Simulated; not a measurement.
# From LDA to G0W0: WO3 (P6/mmm)

Wanted: the gap of WO3 (P6/mmm) with a many-body correction, and the time that it takes.

Calculated with an electronic-structure code; LDA, then G0W0 on it, plane waves, PAW.

**1. Starting point**

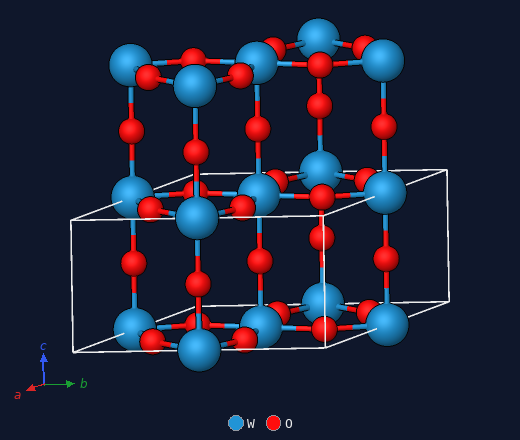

Start, viewed slightly off an axis; tungsten blue, oxygen red. 1×1×2 cells are drawn. Some periodic images of atoms are drawn too.

The cell and positions come from the Crystallography Open Database and are kept as given unless a step says otherwise. Spin-orbit coupling is left out unless a step names it. The default PAW set here is soft_2. Its files were made with PBE.

**2. Bands along the symmetry lines**

Levels along a band path and on the mesh show where this functional puts the band edges.

This step: DFT, LDA, plane waves, PAW.

input.yaml reads:

```yaml
crystal:
  lattice:
    - [7.298, 0.0, 0.0]
    - [-3.649, 6.3202533968, 0.0]
    - [0.0, 0.0, 3.899]
  atoms:
    - { symbol: W, position: [0.5, 0.0, 0.0] }
    - { symbol: W, position: [0.5, 0.5, 0.0] }
    - { symbol: W, position: [0.0, 0.5, 0.0] }
    - { symbol: O, position: [0.5, 0.0, 0.5] }
    - { symbol: O, position: [0.5, 0.5, 0.5] }
    - { symbol: O, position: [0.0, 0.5, 0.5] }
    - { symbol: O, position: [0.212, 0.424, 0.0] }
    - { symbol: O, position: [0.788, 0.212, 0.0] }
    - { symbol: O, position: [0.576, 0.788, 0.0] }
    - { symbol: O, position: [0.788, 0.576, 0.0] }
    - { symbol: O, position: [0.212, 0.788, 0.0] }
    - { symbol: O, position: [0.424, 0.212, 0.0] }
kpoints:
  mp_grid: { grid: [6, 6, 6] }
  band_path:
    path:
      - [[0.0, 0.0, 0.0], [0.5, 0.0, 0.0], [0.33333333, 0.33333333, 0.0], [0.0, 0.0, 0.0], [0.0, 0.0, 0.5], [0.5, 0.0, 0.5], [0.33333333, 0.33333333, 0.5], [0.0, 0.0, 0.5]]
      - [[0.5, 0.0, 0.5], [0.5, 0.0, 0.0]]
      - [[0.33333333, 0.33333333, 0.5], [0.33333333, 0.33333333, 0.0]]
    npoints: 10
hamiltonian:
  xc: lda
scf:
  occupations: { method: fermi_dirac, width: 0.02 }
  n_extra_bands: 8
output:
  eigenvalues: true
```

On the command line:

```bash
$ dft run input.yaml --threads 16 --pin off --max-ram 82944MiB --backend cuda --events-out ev --progress --plain --runs-dir out --devices 1 --max-vram 78GiB
```

Numbers of over 12 decimals in the logs are rounded to 6 here.

The program printed:

```text
scf.n_extra_bands = 8 over 48 filled bands (N_el = 96.0): the run solves 56 bands
GPUs: using 1 of 1 available (devices: 1).
Engine: dft, aarch64-unknown-linux-gnu
Pseudopotentials: kind: paw
Pseudopotential: W, paw, valence charge 14, recommended cutoff 420 eV (normal), W.paw
Pseudopotential: O, paw, valence charge 6, recommended cutoff 420 eV (normal), O.paw
Functional definition: SPW92
  exchange = slater_x
  correlation = pw_c
device memory: the entry about to start is reckoned to put 3.5 GiB on a device that reports 149.6 GiB free (of which the cap on the GPU budget leaves the run 78.0 GiB)
GPU FFT provider: cuFFT
GPU libraries: cuBLAS 13.8.1, cuFFT 12.4.0, cuSOLVER 12.3.2
GPU matrix products: emulated (plane waves: as basis.precision tells), large ones in fixed point in workspaces of 1.00 GiB
Crystal: 12 atoms, lattice volume = 179.842 Å³
Basis set: ecut = 420 eV, 3493 PW (Γ)
Bands: 56, of which v1, the nominal top of the filled ones, is band 48 counted from 1 (47 counted from 0)
Symmetry: 24 space group operations
Space group: P6/mmm (ITA 191), of the structure as read, at distance tolerance 5.6e-5 Å
k-points: 28 of 216
Non-local potential: W, projectors of the file, l = 0: 3, l = 1: 2, l = 2: 2, l = 3: 1
Non-local potential: O, projectors of the file, l = 0: 2, l = 1: 2, l = 2: 1
PAW form: soft (Blöchl's): semilocal exchange-correlation on the pseudo side does not see the compensation charge
PAW frozen core: W, regenerated for the run's functional, and the local potential with it (the file was generated under x = pbe(κ = 0.804, μ = 0.219515), c = pbe(β = 0.066725))
PAW frozen core: O, regenerated for the run's functional, and the local potential with it (the file was generated under x = pbe(κ = 0.804, μ = 0.219515), c = pbe(β = 0.066725))
PAW one-centre angular grid: W, 590 points (default); XC on 64 Gauss nodes
PAW one-centre angular grid: O, 110 points (default); XC on 64 Gauss nodes
Initial density: superposition of atomic densities (neutral atoms: chi_scale 0, normalization atom), corrected by the library's trained network
Initial wavefunctions: pseudopotential atomic-orbital guess
GPU buffer pool allocated for 67500 grid points (all kernels)
GPU transforms: local potential and band sums: pruned to the plane-wave sphere, on 50×50×27
Functional: x = slater, c = lda
SCF iter   1: F=—  HF=-35389.709787 eV  |F-HF|=—  |Δ(HF+E_count)|=         —  Δρ=2.05e-2  dr2=7.61e-1  ethr=1.77e-3  ⟨swp⟩=6.6  Hψ=6024  notcnv=0
preconditioner: auto → Resta (q_TF=auto, 2.457 Å⁻¹)  ε∞=6.7  [insulator: Δε(μ)=0.172 eV  Ē_g=9.801 eV  σ=0.020 eV  W_gap=0.96  n_scr=44 (ndim 8)  ℏωp=23.5 eV  f_vac=0.258  D(μ)=0.04/eV (n_scr^D=0)  ε∞_Penn≈6.7  vacuum switching on, ρ_ref=7.0e-3 e/Å³]
SCF iter   2: F=—  HF=-35389.580640 eV  |F-HF|=—  |Δ(HF+E_count)|=   1.29e-1  Δρ=8.78e-3  dr2=1.11e-1  ethr=7.92e-4  ⟨swp⟩=2.1  Hψ=2820  notcnv=0
SCF iter   3: F=—  HF=-35389.559008 eV  |F-HF|=—  |Δ(HF+E_count)|=   2.16e-2  Δρ=2.29e-3  dr2=5.78e-3  ethr=1.16e-4  ⟨swp⟩=2.1  Hψ=2588  notcnv=0
SCF iter   4: F=—  HF=-35389.558152 eV  |F-HF|=—  |Δ(HF+E_count)|=   8.56e-4  Δρ=9.86e-4  dr2=1.60e-3  ethr=6.02e-6  ⟨swp⟩=2.4  Hψ=2794  notcnv=0
SCF iter   5: F=—  HF=-35389.558106 eV  |F-HF|=—  |Δ(HF+E_count)|=   4.59e-5  Δρ=2.80e-4  dr2=1.59e-4  ethr=1.67e-6  ⟨swp⟩=2.0  Hψ=2324  notcnv=0
SCF iter   6: F=—  HF=-35389.557477 eV  |F-HF|=—  |Δ(HF+E_count)|=   6.29e-4  Δρ=1.29e-4  dr2=4.25e-5  ethr=1.66e-7  ⟨swp⟩=2.0  Hψ=2453  notcnv=0
SCF iter   7: F=—  HF=-35389.557590 eV  |F-HF|=—  |Δ(HF+E_count)|=   1.13e-4  Δρ=5.59e-5  dr2=7.25e-6  ethr=4.43e-8  ⟨swp⟩=1.5  Hψ=1634  notcnv=0
SCF iter   8: F=-35389.557590 eV  HF=-35389.557590 eV  |F-HF|=3.17e-8  |Δ(HF+E_count)|=   4.15e-7  Δρ=5.47e-6  dr2=6.37e-8  ethr=1.04e-10  ⟨swp⟩=2.3  Hψ=4828  notcnv=0
SCF 1 converged in 8 iterations: F = -35389.557590 eV  dr2 = 6.37e-8
  greatest PAW one-centre occupation: 1.000 electrons in one spin orbital (limit 2), on the W atom at site 2 (counted from 0), in its partial waves of l = 0
device memory: the entry about to start is reckoned to put 9.6 GiB on a device that reports 149.6 GiB free (of which the cap on the GPU budget leaves the run 78.0 GiB)
NSCF: frozen V_eff on 93 k-points, pencils in batches of 32, up to order 248
SCF converged after 8 iterations
Free energy (F): -35389.557590 eV
Harris-Foulkes:  -35389.557590 eV  (|F-HF|=3.17e-8)
Internal energy: -35389.557590 eV  (E = F + TS)
E sigma→0 (E₀):  -35389.557590 eV
Entropy (-TS):   -0.000000 eV (-0.000 meV/atom)
Fermi energy:    4.897176 eV
--- Per-component energies (eV) ---
  E_band       = -1188.130240
  E_kinetic    = 2897.584816
  E_local      = -10065.970740  (includes V_loc(G=0)·N_el)
  E_nonlocal   = 457.257160
  E_hartree    = 3888.934115
  E_xc         = -1435.003801
  E_vxc        = -1539.134660  (∫ρ·V_xc dr)
  E_paw        = -26248.697110  (= ΣΔE_a)
  E_vpaw       = -715.766387  (= ΣTr[D̂ρ^β])
  E_aug_tail   = 0.022445  (compensation charges beyond the density's cutoff)
  E_ewald      = -4885.406227
  E_core_change = 1.721752  (= ΣΔE_core)
  E_smearing   = -0.000000  (= −TS)
  E_closure    = 0.000000  (closes the sum)
  Σ components = -35389.557590   (vs F -35389.557590, Δ=0.00e0)
--- Band table (eV; the first three rows and the last of 28) ---
  k-point 0: bands = [... 44 lower, 3.5385, 3.6890, 3.7336, 3.7336, 5.1357, 5.2543, 5.2543, 7.0086, ... 4 higher]
  k-point 1: bands = [... 44 lower, 3.3264, 3.5688, 3.5998, 3.5998, 6.2389, 6.3216, 6.3216, 7.0174, ... 4 higher]
  k-point 2: bands = [... 44 lower, 3.3280, 4.2831, 4.3594, 4.3594, 7.0309, 7.0309, 7.6987, 7.7583, ... 4 higher]
  k-point 27: bands = [... 44 lower, 3.7857, 4.3152, 4.4049, 4.4049, 7.0880, 8.5836, 8.5836, 8.6098, ... 4 higher]
```

Run time: 1.6 s. Hardware: 1 × NVIDIA GB200 (shared by 2 runs) with 16 threads of Arm Neoverse V2, shared host; peak memory 1.1 GiB.

Numbers from this step:

| Property | Result |
| --- | --- |
| filled bands | 48 |
| gap | 0.5146 eV |
| valence top at | A |
| conduction bottom at | Γ |
| least direct gap | 1.402 eV |

Over mesh and path the gap is 0.515 eV, from k = (0.000, 0.000, 0.500) to k = Γ. The least direct gap found is 1.402 eV, at k = Γ.

The electronic bands at the labelled points (eV, zero at the top of the highest nominally filled band):

| point | band 45 | band 46 | band 47 | band 48 | band 49 | band 50 | band 51 | band 52 |
| --- | --- | --- | --- | --- | --- | --- | --- | --- |
| Γ | -1.08 | -0.93 | -0.89 | -0.89 | 0.51 | 0.63 | 0.63 | 2.39 |
| M | -1.17 | -0.91 | -0.87 | -0.82 | 0.59 | 2.52 | 2.59 | 2.60 |
| K | -1.31 | -1.08 | -1.08 | -0.67 | 1.69 | 1.69 | 1.89 | 2.41 |
| Γ | -1.08 | -0.93 | -0.89 | -0.89 | 0.51 | 0.63 | 0.63 | 2.39 |
| A | -1.29 | -0.08 | 0.00 | 0.00 | 2.42 | 2.42 | 3.73 | 3.78 |
| L | -0.59 | -0.54 | -0.44 | -0.03 | 2.63 | 3.51 | 3.76 | 4.14 |
| H | -0.84 | -0.31 | -0.22 | -0.22 | 2.47 | 3.96 | 3.96 | 3.99 |
| A | -1.29 | -0.08 | 0.00 | 0.00 | 2.42 | 2.42 | 3.73 | 3.78 |
| jump to L | -0.59 | -0.54 | -0.44 | -0.03 | 2.63 | 3.51 | 3.76 | 4.14 |
| M | -1.17 | -0.91 | -0.87 | -0.82 | 0.59 | 2.52 | 2.59 | 2.60 |
| jump to H | -0.84 | -0.31 | -0.22 | -0.22 | 2.47 | 3.96 | 3.96 | 3.99 |
| K | -1.31 | -1.08 | -1.08 | -0.67 | 1.69 | 1.69 | 1.89 | 2.41 |

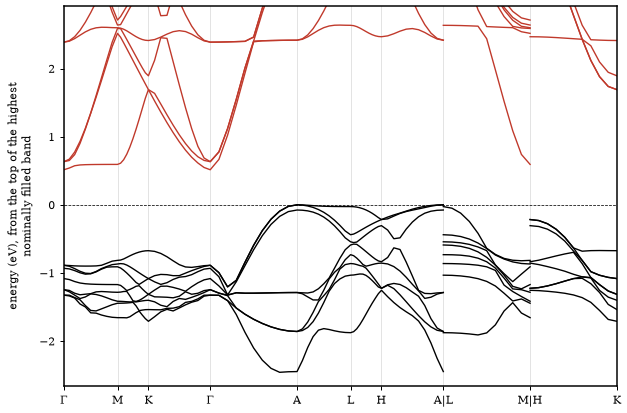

Electronic bands along the path; lines of filled and empty bands in two colours.

**3. G0W0 on the 6×6×6 mesh**

G0W0 replaces the xc potential by a self-energy built once from the orbitals of the start. Levels are corrected in the window of bands that the input names, at points of the mesh.

This step: G0W0 on LDA, plane waves, PAW.

input.yaml: that of step 2 with these lines changed.

```diff
@@ -20,14 +20,12 @@
   mp_grid: { grid: [6, 6, 6] }
-  band_path:
-    path:
-      - [[0.0, 0.0, 0.0], [0.5, 0.0, 0.0], [0.33333333, 0.33333333, 0.0], [0.0, 0.0, 0.0], [0.0, 0.0, 0.5], [0.5, 0.0, 0.5], [0.33333333, 0.33333333, 0.5], [0.0, 0.0, 0.5]]
-      - [[0.5, 0.0, 0.5], [0.5, 0.0, 0.0]]
-      - [[0.33333333, 0.33333333, 0.5], [0.33333333, 0.33333333, 0.0]]
-    npoints: 10
 hamiltonian:
   xc: lda
+  pseudopotentials: { kind: paw, source: dft }
 scf:
-  occupations: { method: fermi_dirac, width: 0.02 }
-  n_extra_bands: 8
-output:
-  eigenvalues: true
+  occupations: { method: fixed }
+gw:
+  n_empty_bands: 1242
+  ecut_chi: 210.0
+  qp_bands: [v4, c4]
+  qp_kpoints: band_edges
+  screening: { model: contour_deformation }
```

The program printed:

```text
GPUs: using 1 of 1 available (devices: 1).
[...]
Crystal: 12 atoms, lattice volume = 179.842 Å³
Basis set: ecut = 930 eV, 11599 PW (Γ)
Bands: 83, of which v1, the nominal top of the filled ones, is band 69 counted from 1 (68 counted from 0)
Symmetry: 24 space group operations
[...]
k-points: 28 of 216
[...]
SCF iter   1: F=—  HF=-57878.243855 eV  |F-HF|=—  |Δ(HF+E_count)|=         —  Δρ=9.39e-2  dr2=1.30e1  ethr=3.10e-3  ⟨swp⟩=4.9  Hψ=8677  notcnv=0  defer=309
[...]
SCF iter   6: F=—  HF=-57874.982255 eV  |F-HF|=—  |Δ(HF+E_count)|=   3.39e-4  Δρ=1.31e-3  dr2=3.76e-3  ethr=9.61e-6  ⟨swp⟩=2.0  Hψ=3214  notcnv=0  defer=332
[...]
SCF iter   8: F=—  HF=-57874.984111 eV  |F-HF|=—  |Δ(HF+E_count)|=   6.86e-4  Δρ=1.16e-4  dr2=4.24e-5  ethr=3.72e-7  ⟨swp⟩=2.0  Hψ=3162  notcnv=0  defer=152
[...]
SCF iter  10: F=-57874.984248 eV  HF=-57874.984248 eV  |F-HF|=3.09e-7  |Δ(HF+E_count)|=   8.74e-6  Δρ=6.59e-6  dr2=8.81e-8  ethr=7.25e-11  ⟨swp⟩=11.2  Hψ=11216  notcnv=0
SCF 1 converged in 10 iterations: F = -57874.984248 eV  dr2 = 8.81e-8
[...]
NSCF: frozen V_eff on 28 k-points, pencils in batches of 32, up to order 332
the band table was solved once the SCF had ended and its energy, with any forces and stress, was formed, with the checks that follow a solve (9716 applications of the Hamiltonian). They found nothing against the state; the energy, forces and stress were not computed again (output.eigenvalues in the input reference)
concurrent solve slots: 14 of 16 are kept, ahead of what memory takes: no pass of the eigensolver takes more rounds on 14
[...]
NSCF: frozen V_eff on 28 k-points
G₀W₀ screening: q 1/28
[... further progress lines ...]
SCF converged after 10 iterations
[...]
18    73      9.1902   -17.1453    -4.7657   -22.4935  0.6953     9.7855     9.7727  root
    19    66      4.9113   -25.1384     4.4611   -20.3901  0.6608     4.6207     4.6241  root
    19    67      5.7041   -25.9112     4.4500   -21.1769  0.6708     5.4172     5.4199  root
    19    68      5.8791   -26.0878     4.4470   -21.3600  0.6722     5.5958     5.5983  root
    19    69      5.8936   -26.1118     4.4486   -21.3834  0.6719     5.6112     5.6137  root
    19    70      8.5561   -17.2249    -4.4056   -22.2504  0.7240     9.1869     9.1758  root
    19    71      8.9730   -17.1321    -4.7787   -22.5542  0.7165     9.6303     9.6165  root
    19    72      9.7689   -17.3128    -5.0838   -22.9836  0.6804    10.3682    10.3559  root
    19    73      9.8201   -17.3542    -5.1463   -23.0890  0.6790    10.4211    10.4086  root
    20    66      4.7393   -24.9933     4.5643   -20.1534  0.6499     4.4600     4.4636  root
    20    67      4.8673   -25.3652     4.3992   -20.6923  0.6576     4.5903     4.5937  root
    20    68      4.9922   -25.6227     4.3777   -20.9336  0.6727     4.6774     4.6808  root
    20    69      5.2078   -25.8328     4.3743   -21.1606  0.6728     4.9067     4.9098  root
    20    70      6.9350   -16.3153    -4.0131   -20.8786  0.7473     7.4917     7.4851  root
    20    71      7.7219   -16.7665    -4.0923   -21.4153  0.7306     8.2864     8.2784  root
    20    72      8.4790   -16.6908    -4.4508   -21.7543  0.7286     9.1021     9.0917  root
    20    73      8.5778   -16.9429    -4.4635   -21.9849  0.7126     9.1679     9.1563  root
    22    66      5.3246   -25.5696     4.4601   -20.8253  0.6654     5.0373     5.0404  root
    22    67      5.3532   -25.6317     4.4412   -20.9067  0.6669     5.0664     5.0693  root
    22    68      5.5542   -25.7675     4.4725   -21.0116  0.6678     5.2679     5.2708  root
    22    69      5.6378   -25.7899     4.4827   -21.0231  0.6683     5.3510     5.3538  root
    22    70      8.5124   -16.7586    -4.4892   -21.8650  0.7274     9.1404     9.1295  root
    22    71      9.1476   -17.0717    -4.7299   -22.3826  0.6966     9.7410     9.7286  root
    22    72      9.3803   -16.6882    -5.0159   -22.2947  0.6958     9.9849     9.9707  root
    22    73      9.5012   -16.8663    -5.1421   -22.6436  0.7026    10.1524    10.1364  root
    23    66      5.3826   -25.5749     4.4424   -20.8466  0.6673     5.0936     5.0967  root
    23    67      5.4018   -25.6117     4.4360   -20.8904  0.6678     5.1136     5.1166  root
    23    68      5.7223   -25.9409     4.4433   -21.2153  0.6708     5.4374     5.4400  root
    23    69      5.8823   -26.0908     4.4486   -21.3614  0.6721     5.5990     5.6015  root
    23    70      8.5242   -16.7968    -4.5000   -21.9157  0.7269     9.1540     9.1430  root
    23    71      9.5071   -16.8843    -5.1578   -22.6800  0.7027    10.1612    10.1449  root
    23    72      9.7883   -17.3115    -5.1094   -23.0085  0.6801    10.3883    10.3760  root
    23    73      9.9777   -16.9717    -5.3419   -22.9026  0.6790    10.5805    10.5666  root
    24    66      4.6445   -24.9105     4.5343   -20.1033  0.6481     4.3676     4.3716  root
    24    67      4.8747   -25.3389     4.4628   -20.5782  0.6631     4.5733     4.5768  root
    24    68      4.8747   -25.3389     4.4628   -20.5782  0.6631     4.5733     4.5768  root
    24    69      5.2847   -25.9856     4.3733   -21.3091  0.6761     4.9783     4.9815  root
    24    70      7.6553   -16.7280    -4.0461   -21.3260  0.7318     8.2147     8.2071  root
    24    71      7.6553   -16.7280    -4.0461   -21.3260  0.7318     8.2147     8.2071  root
    24    72      7.8596   -16.8600    -4.1825   -21.6079  0.7276     8.4339     8.4250  root
[...]
26    70      8.4210   -16.4003    -4.5449   -21.5640  0.7317     9.0501     9.0398  root
    26    71      9.3291   -16.6239    -4.9695   -22.1810  0.6970     9.9305     9.9167  root
    26    72      9.3291   -16.6239    -4.9695   -22.1810  0.6970     9.9305     9.9167  root
    26    73      9.5003   -16.8889    -5.0991   -22.5806  0.6905    10.1073    10.0929  root
    27    66      5.1217   -25.3901     4.4274   -20.6784  0.6646     4.8343     4.8374  root
    27    67      5.6516   -25.8376     4.4571   -21.0954  0.6696     5.3637     5.3665  root
    27    68      5.7412   -25.9629     4.4414   -21.2394  0.6711     5.4565     5.4592  root
    27    69      5.7412   -25.9629     4.4414   -21.2394  0.6711     5.4565     5.4592  root
    27    70      8.4361   -16.4589    -4.5562   -21.6361  0.7310     9.0676     9.0571  root
    27    71      9.9355   -16.9328    -5.2996   -22.8207  0.6802    10.5373    10.5237  root
    27    72      9.9355   -16.9328    -5.2996   -22.8207  0.6802    10.5373    10.5237  root
    27    73      9.9634   -16.9459    -5.4590   -23.0383  0.6877    10.6148    10.5969  root
```

Wall time 15 min (1 × NVIDIA GB200 (shared by 2 runs) with 16 threads); peak memory 17 GiB; 32 min of CPU time.

This step gave:

- bands summed: 1311
- RPA ε∞ on this mesh (eigenvalues): 7.298, 7.298, 10.91
- plane waves in the screening matrix: 1275
- q-points in the mesh: 216
- G0W0 gap over the corrected points: 1.374 eV
- k of the valence top: 0, 0, -0.5
- k of the conduction bottom: 0, 0, 0
- starting gap on the mesh: 0.5204 eV
- Z at the valence top: 0.6724
- Z at the conduction bottom: 0.7590
- least direct G0W0 gap over the corrected points: 2.262 eV

Over 21 of 28 irreducible mesh points the G0W0 gap is 1.374 eV, from k = (0.000, 0.000, -0.500) to k = Γ. The LDA gap of this run on the mesh is 0.520 eV. The two states that bound the G0W0 gap lie that far apart at the start, so the correction of the gap is 1.374 − 0.520 = +0.854 eV. The start of this run differs from the step before in files (soft_2 PAW and hard PAW) and plane-wave cutoff (420 eV and 930 eV). The program's warnings for this run: metallic iterate.

Labels follow the order of the start: v1 is the top filled band, c1 the lowest empty one; levels that stay degenerate share a row, the window can cut a multiplet, doubted levels are not marked in this list, bands outside the window were not corrected, and the list may be a part of the corrected levels. The levels before and after the correction (eV, zero at the valence-band top of each column):

|  | conduction bottom | valence top |
| --- | --- | --- |
| Kohn-Sham | 0.52 | 0.00 |
| G0W0 | 1.37 | 0.00 |

|  | level | occupation | energy (eV) |
| --- | --- | --- | --- |
| Kohn-Sham | Γ v3 | 2 | -0.931 |
| Kohn-Sham | Γ v2-v1 | 2 | -0.886 |
| Kohn-Sham | Γ c1 | 0 | 0.520 |
| Kohn-Sham | Γ c2-c3 | 0 | 0.641 |
| Kohn-Sham | (0 0 -0.5) v3 | 2 | -0.076 |
| Kohn-Sham | (0 0 -0.5) v2-v1 | 2 | 0.000 |
| Kohn-Sham | (0 0 -0.5) c1-c2 | 0 | 2.427 |
| Kohn-Sham | (0 0 -0.5) c3 | 0 | 3.746 |
| G0W0 | Γ v3 | 2 | -0.925 |
| G0W0 | Γ v2-v1 | 2 | -0.888 |
| G0W0 | Γ c1 | 0 | 1.374 |
| G0W0 | Γ c2-c3 | 0 | 1.505 |
| G0W0 | (0 0 -0.5) v3 | 2 | -0.082 |
| G0W0 | (0 0 -0.5) v2-v1 | 2 | 0.000 |
| G0W0 | (0 0 -0.5) c1-c2 | 0 | 3.348 |
| G0W0 | (0 0 -0.5) c3 | 0 | 4.611 |

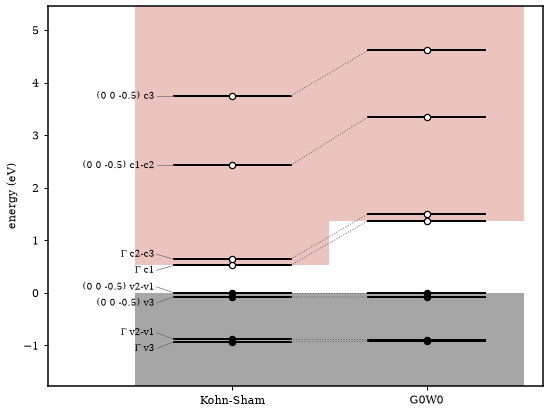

Levels before and after the correction. Shaded: valence and conduction bands. Filled marks are occupied levels, open marks empty ones.

The parts of the quasiparticle energy for the two states that bound the G0W0 gap, in eV on the run's own scale (QP = start + Σx + Σc − Vxc, with Σc at the quasiparticle energy):

| edge | k | band | start | Σx | Σc | Vxc | Z | QP |
| --- | --- | --- | --- | --- | --- | --- | --- | --- |
| valence top | (0.000, 0.000, -0.500) | 68 | 5.958 | −26.178 | 4.447 | −21.453 | 0.672 | 5.679 |
| conduction bottom | Γ | 70 | 6.478 | −15.602 | −4.251 | −20.429 | 0.759 | 7.053 |

(Part 1 of 2 ends here.)

[Paths, hosts, dates, memory and timing lines, banners, echoed tables and standing remarks are left out of the program output.]

[Logs are printed without paths, hosts, clocks, repeated set-up lines and the standing remarks that a program may print on its own settings, such as how far it seeks lower states.]

[Runs of the session that timed out or met a known fault of the program may be left out.]

[Cells called generated may have been cut or substituted from an entry of the Crystallography Open Database or the Materials Project.]

[Hosts, paths, dates, database ids (printed as entryN), source tags and the programs' standing remarks are cut or masked in the printed files.]

[Where an RPA ε∞ is given, it is that of the G0W0 mesh and is not shown converged in it. Names of k-points follow the symmetry that the program found, which can be lower than the space group named. Band edges on a path are those of the sampled points; other points can move an edge, and change direct to indirect where valleys lie close.]

[Hybrid gaps are those of their k-mesh and are not shown converged in it.]
